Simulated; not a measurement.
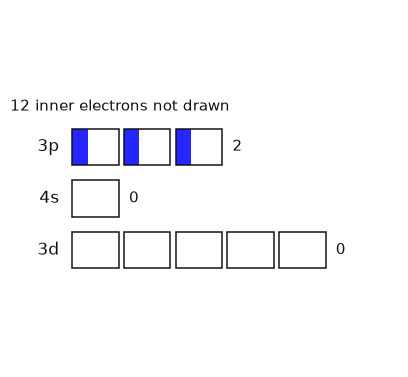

Figure 1. The outer shells as the input fills them: a box for each of the 2l + 1 orbitals, shaded by the share of the shell that is filled, with the electron count at the right.

**Si: atomic calculation**

- system: atomic silicon (Si) in the configuration [Ne] 3s2 3p2 (open shells shared over both j by 2j + 1).
- method: Dirac Kohn-Sham, PBEsol, spin-unpolarised, spherical densities, point nucleus (the in-house radial solver)

## Input
```
Z 14
configuration [Ne] 3s2 3p2 4s0 3d0
relativity Dirac
functional pbe_sol,pbe_sol
spin unpolarised
j_filling average
nucleus point
c 137.035999084
```

Energies in input and log are in hartree, lengths in bohr.

The run was one of a batch that the task file lists, launched with:
```bash
python <driver script> task.json out
```

## Log
```
1s1/2   1   2.0000         -65.49464758
2s1/2   1   2.0000          -5.11240393
2p1/2   1   2.0000          -3.52214331
2p3/2   1   4.0000          -3.49840699
3s1/2   1   2.0000          -0.39572681
3p1/2   1   0.6667          -0.14986854
3p3/2   1   1.3333          -0.14870560
4s1/2   1   0.0000          -0.01207876
3d3/2   1   0.0000           0.00046310
3d5/2   1   0.0000           0.00046310
Etot -289.29898369488836
Ekin 290.0746902928916
Encl -691.350593955438
Eh 132.07169129038965
Exc -20.09477132273166
err 1.38971017069709e-09
it 13
```

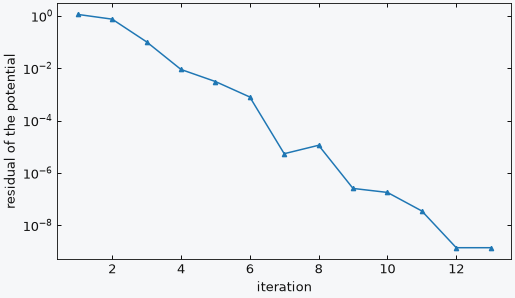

Figure 2. Convergence: residual of the potential against the iteration. The residual comes down, with one marked jump up, by a factor of about 2, at step 8. It goes from 1.1 to 1.4×10⁻⁹ in 13 steps.

## Orbitals

```tsv
orbital	occupation	energy (eV)	⟨r⟩ (bohr)	outer maximum (bohr)
1s	2	−1782.2	0.1114	0.0727
2s	2	−139.116	0.5687	0.455
2p1/2	2	−95.842	0.5365	0.387
2p3/2	4	−95.197	0.5388	0.388
3s	2	−10.768	2.166	1.79
3p1/2	0.667	−4.078	2.784	2.15
3p3/2	1.333	−4.046	2.794	2.16
```

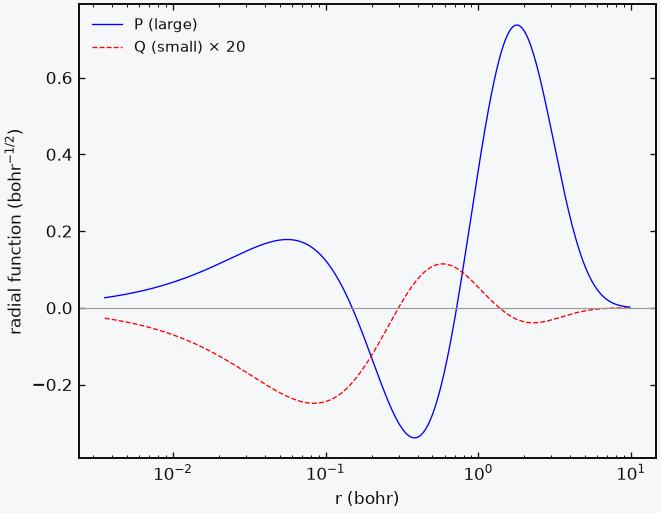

Figure 3. The large and small radial components of one occupied spinor. It is 3s1/2. The spinor has κ = −1: the large component has l = 0 and 2 radial nodes (r = 0.149 and 0.720 bohr), the small one has l = 1. The small component carries 0.0042 % of the norm; ⟨r⟩ = 2.17 bohr and the eigenvalue is −10.8 eV. The nodes of P give n − l − 1 and its extent picks the shell; Q has as many nodes as P for κ < 0 and one more for κ > 0.

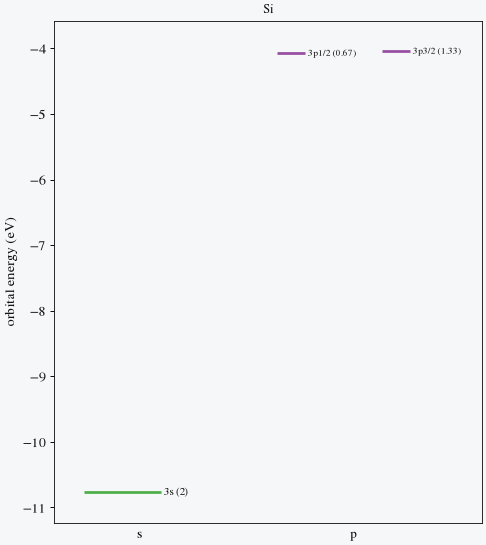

Figure 4. The outer levels are drawn by angular momentum (occupations in brackets, the lower j at the left of each column). The highest occupied level is 3p3/2 at −4.05 eV. From the top down the occupied levels run 3p3/2 (−4.05 eV), 3p1/2 (−4.08 eV), 3s (−10.8 eV). Spin-orbit splittings: 3p 0.0316 eV. The measured ionisation energy (NIST) is 8.15 eV; minus the highest level, 4.05 eV, lies 50 % below it, as is usual for a semilocal functional, whose potential decays too fast.

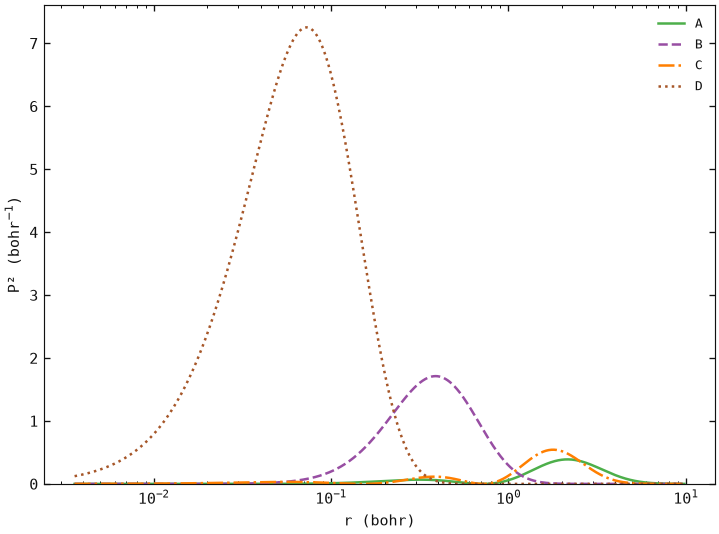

Figure 5. The radial probability densities P² (large components) of 3p1/2, 1s, 2p3/2 and 3s. A is 3p1/2; B is 2p3/2; C is 3s; D is 1s. 1s: outer maximum at 0.0727 bohr, ⟨r⟩ = 0.111 bohr, 0 nodes, eigenvalue −1782 eV; 2p3/2: outer maximum at 0.388 bohr, ⟨r⟩ = 0.539 bohr, 0 nodes, eigenvalue −95.2 eV; 3s: outer maximum at 1.79 bohr, ⟨r⟩ = 2.17 bohr, 2 nodes, eigenvalue −10.8 eV; 3p1/2: outer maximum at 2.15 bohr, ⟨r⟩ = 2.78 bohr, 1 node, eigenvalue −4.08 eV.

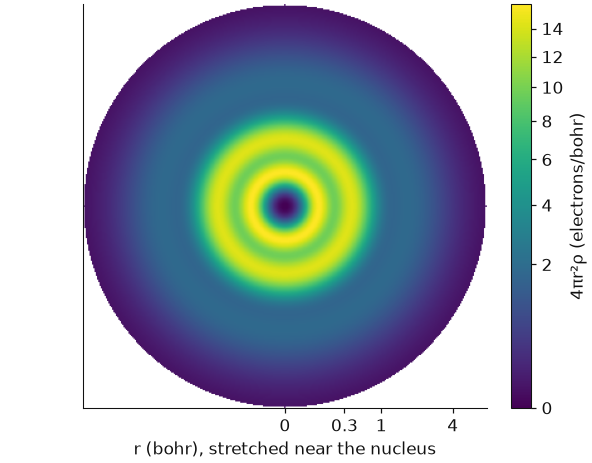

Figure 6. The radial density 4πr²ρ as a disc about the nucleus, with the radius drawn as r to the power 0.4. There are 3 maxima, at r = 0.0747, 0.407 and 1.85 bohr, parted by minima at 0.195 and 1.36 bohr, inside which lie 2.2 and 10.4 electrons.

## Summary

- outcome: converged
- total energy: −289.298984 hartree
- kinetic energy: 290.074690 hartree
- electron–nucleus energy: −691.350594 hartree
- Hartree energy: 132.071691 hartree
- exchange–correlation energy: −20.094771 hartree
- radius at density 0.001 e/bohr³: 4.44 bohr
- SCF iterations: 13
- hardware: 1 thread of Intel Xeon @ 2.50GHz, 149 GiB of memory available, shared host

Run time: the run behind this took 0.11 s on one thread of Intel Xeon Platinum 8259CL. The machine was shared with other jobs.
